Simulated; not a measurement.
# Energy of TiAl along a strain of the cell

System: TiAl (P-6m2, 2 atoms in the cell).
Method: DFT PBEsol, scalar-relativistic, plane waves, PAW, PAW set soft_1, no spin polarisation.

The 7 runs differ only in the geometry, by a strain of the cell at fixed fractional positions. Against run 4, the strain is εzz = η. The structure derives from a Materials Project entry.

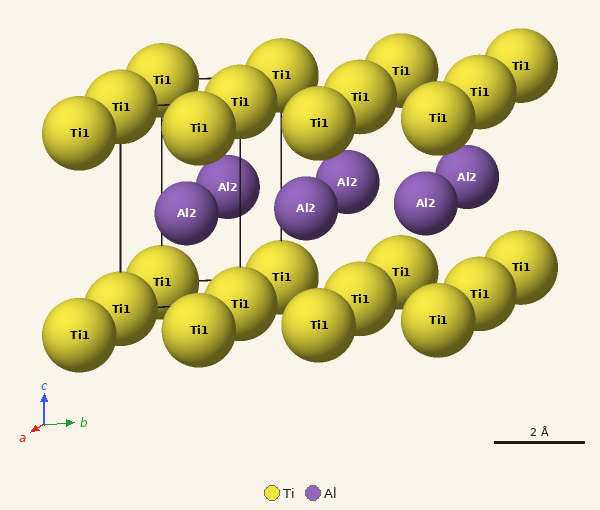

Figure 1. The structure of run 4 (spheres-only view of the cell of the calculation, repeated 2 × 3 × 1, seen slightly off an axis; atoms are numbered from 1 in the order of the input).

### Input of run 4
```yaml
crystal:
  lattice:
    - [2.7052, 0.0, 0.0]
    - [-1.3526, 2.3427719223, 0.0]
    - [0.0, 0.0, 4.6191923846]
  atoms:
    - { symbol: Ti, position: [0.0, 0.0, 0.0] }
    - { symbol: Al, position: [0.3333333333, 0.6666666667, 0.5] }
basis:
  ecutwfc: 520.0
kpoints:
  mp_grid: { grid: [18, 18, 10] }
hamiltonian:
  xc: pbesol
  pseudopotentials: { kind: paw, paw: { folder: soft_1 } }
scf:
  occupations: { method: gaussian, width: 0.15 }
output:
  forces: true
  stress: true
  eigenvalues: true
```

Command:
```bash
dft run input.yaml --threads 1 --pin off --max-ram 2048MiB --backend cpu --events-out ev --progress --plain --runs-dir out
```

Run 6 differs from it as follows:
```diff
-    - [0.0, 0.0, 4.6191923846]
+    - [0.0, 0.0, 4.9887]
```

### Results, with one run withheld

```csv
run,strain parameter η (%),"free energy per atom, from the lowest run given (meV)",pressure (GPa)
1,−11.9998,349.13,42.65
2,−7.9991,169.79,30.55
3,−4.0005,58.47,20.86
4,0.0000,5.21,13.29
5,4.0009,0.00,7.48
6,7.9994,?,?
7,12.0001,93.10,−0.07
```

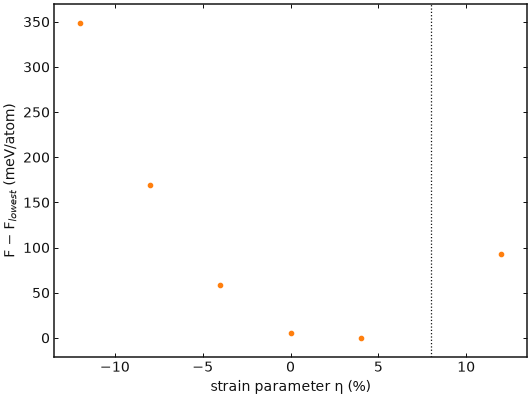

Figure 2. Free energy per atom of the runs given; the dotted line marks run 6.

Fit the runs given and predict run 6.

A cubic polynomial in the coordinate, fitted to the 6 runs given, misses them by at most 0.05 meV per atom. With x = η + 1.3331, it reads F = 17.159 − 11.033 x + 1.604 x² − 0.0262 x³ (meV per atom). At run 6 it gives 32.60 meV per atom, and the run itself gives 32.53. The fit has its minimum at η = 2.4583 %.

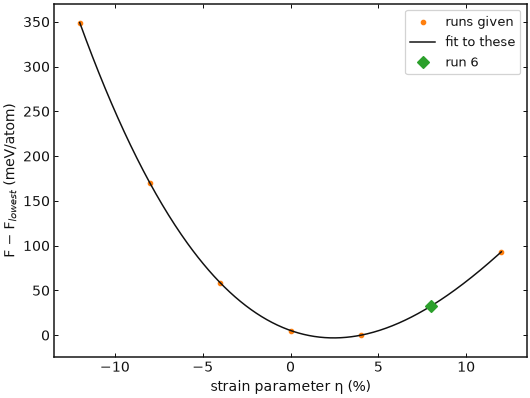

Figure 3. The fit and the withheld run.

### Output, shortened to warnings, some set-up lines, iterations and results (run 6)
```
Warning: [file] the record states the generating functional pbe (its physics header spells it `PBE`), which answers neither for hamiltonian.xc's functional nor for the pbesol family's — results may be inconsistent (PPs are generated against a specific XC)
Warning: [file] the record states the generating functional pbe (its physics header spells it `PBE`), which answers neither for hamiltonian.xc's functional nor for the pbesol family's — results may be inconsistent (PPs are generated against a specific XC)
Basis set: ecut = 520 eV, 835 PW (Γ), exchange–correlation on 48×48×80 points (8 copies of the dense FFT grid, shifted against one another)
Symmetry: 12 space group operations
k-points: 222 of 3240 (time reversal used)
Initial density: superposition of atomic densities (chi_scale 0.1, normalization cell, long waves kept (reshape's long-wave potential 0.00 eV rms))
[...]
SCF iter   1: F=—  HF=-2999.170987 eV  |F-HF|=—  |Δ(HF+E_count)|=         —  Δρ=4.27e-2  dr2=1.31e0  ethr=3.10e-3  ⟨swp⟩=4.8  Hψ=13438  notcnv=0
SCF iter   2: F=—  HF=-2998.970274 eV  |F-HF|=—  |Δ(HF+E_count)|=   2.01e-1  Δρ=2.76e-2  dr2=9.46e-1  ethr=3.10e-3  ⟨swp⟩=2.6  Hψ=6041  notcnv=0  defer=24
SCF iter   3: F=—  HF=-2998.787403 eV  |F-HF|=—  |Δ(HF+E_count)|=   1.83e-1  Δρ=1.13e-2  dr2=4.92e-2  ethr=3.10e-3  ⟨swp⟩=2.1  Hψ=4402  notcnv=0  defer=24
SCF iter   4: F=—  HF=-2998.770105 eV  |F-HF|=—  |Δ(HF+E_count)|=   1.73e-2  Δρ=2.90e-3  dr2=2.86e-3  ethr=3.28e-4  ⟨swp⟩=2.3  Hψ=5740  notcnv=0  defer=30
SCF iter   5: F=—  HF=-2998.769245 eV  |F-HF|=—  |Δ(HF+E_count)|=   8.61e-4  Δρ=9.06e-4  dr2=2.60e-4  ethr=1.91e-5  ⟨swp⟩=2.6  Hψ=3725  notcnv=0  defer=30
SCF iter   6: F=—  HF=-2998.769157 eV  |F-HF|=—  |Δ(HF+E_count)|=   8.80e-5  Δρ=1.33e-4  dr2=5.16e-6  ethr=1.73e-6  ⟨swp⟩=3.0  Hψ=4193  notcnv=0  defer=30
SCF iter   7: F=—  HF=-2998.769159 eV  |F-HF|=—  |Δ(HF+E_count)|=   2.32e-6  Δρ=9.92e-6  dr2=2.63e-8  ethr=6.67e-10  ⟨swp⟩=3.5  Hψ=10629  notcnv=0
SCF iter   8: F=-2998.769159 eV  HF=-2998.769159 eV  |F-HF|=2.36e-11  |Δ(HF+E_count)|=   8.71e-9  Δρ=3.78e-7  dr2=2.94e-11  ethr=1.75e-10  ⟨swp⟩=1.4  Hψ=8114  notcnv=0
SCF 1 converged in 8 iterations: F = -2998.769159 eV  dr2 = 2.94e-11
SCF converged after 8 iterations
Free energy (F): -2998.769159 eV
Harris-Foulkes:  -2998.769159 eV  (|F-HF|=2.36e-11)
Internal energy: -2998.749007 eV  (E = F + TS)
E sigma→0 (E₀):  -2998.759083 eV
Entropy (-TS):   -0.020152 eV (-10.076 meV/atom)
Fermi energy:    11.182039 eV
--- Per-component energies (eV) ---
  E_band       = -158.972080
  E_kinetic    = 306.503821
  E_local      = -1269.824444  (includes V_loc(G=0)·N_el)
  E_nonlocal   = 73.025145
  E_hartree    = 542.490255
  E_xc         = -153.617198
  E_vxc        = -175.587294  (∫ρ·V_xc dr)
  E_paw        = -1474.719763  (= ΣΔE_a)
  E_vpaw       = -178.069704  (= ΣTr[D̂ρ^β])
  E_aug_tail   = -0.000024  (compensation charges beyond the density's cutoff)
  E_ewald      = -1022.765324
  E_core_change = 0.158524  (= ΣΔE_core)
  E_smearing   = -0.020152  (= −TS)
  E_closure    = -0.000000  (closes the sum)
  Σ components = -2998.769159   (vs F -2998.769159, Δ=0.00e0)
--- Forces (eV/Å), atoms counted from 1 ---
  atom   1  Ti     0.00000000    -0.00000000     0.00000000
  atom   2  Al     0.00000000     0.00000000    -0.00000000
  max |Σ_I F_I| component: 6.94e-17 eV/Å
--- Stress (GPa, compression-positive) ---
       11.264742      -0.000000       0.000000
        0.000000      11.264742       0.000000
        0.000000       0.000000     -13.163348
  P = ⅓ Tr σ = 3.1220 GPa (31.220 kbar)
```

Warnings of the run: the PAW datasets were made with another functional.

Cost: 7 timed runs behind this (PBEsol single point; inputs of 2 atoms) took 16 to 22 s of wall time each (median 19 s), on one thread of Arm Neoverse N1. The hosts were shared, so the times are rough. The program was a development build.
